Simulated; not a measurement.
# Neighbours in Ca₃SbN, shell by shell

Ca₃SbN, cubic, space group Pm3̄m (No. 221), a = 5.674 Å. This is the relaxed structure, by PBEsol.

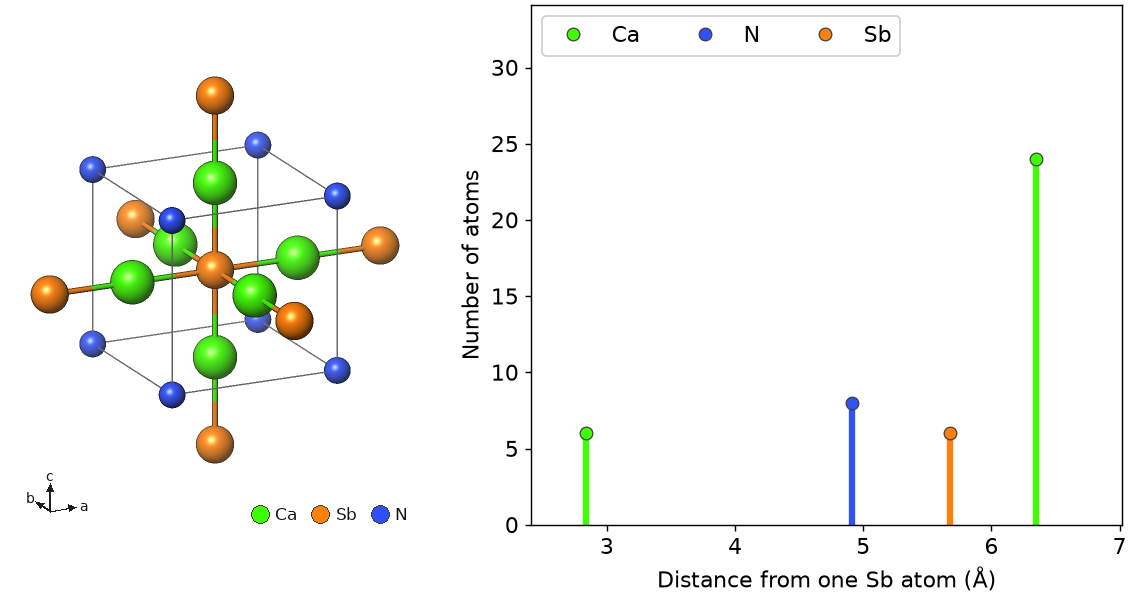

Counting outward from one Sb, the atoms come in shells: 6 Ca at 2.84 Å, 8 N at 4.91 Å, 6 Sb at 5.67 Å and 24 Ca at 6.34 Å. These are the distances at which a pair distribution function of the crystal peaks. The nearest other Sb atoms lie 5.67 Å away, 2.00 times as far as the first shell.

| distance (Å) | element | atoms |
| --- | --- | --- |
| 2.837 | Ca | 6 |
| 4.914 | N | 8 |
| 5.674 | Sb | 6 |
| 6.344 | Ca | 24 |

Measured cost: 7 s on 4 threads of Arm Neoverse V1, shared host (cell relaxation, PBEsol, Ca3SbN, 5 atoms, k-mesh 6×6×6, cutoff 420 eV).
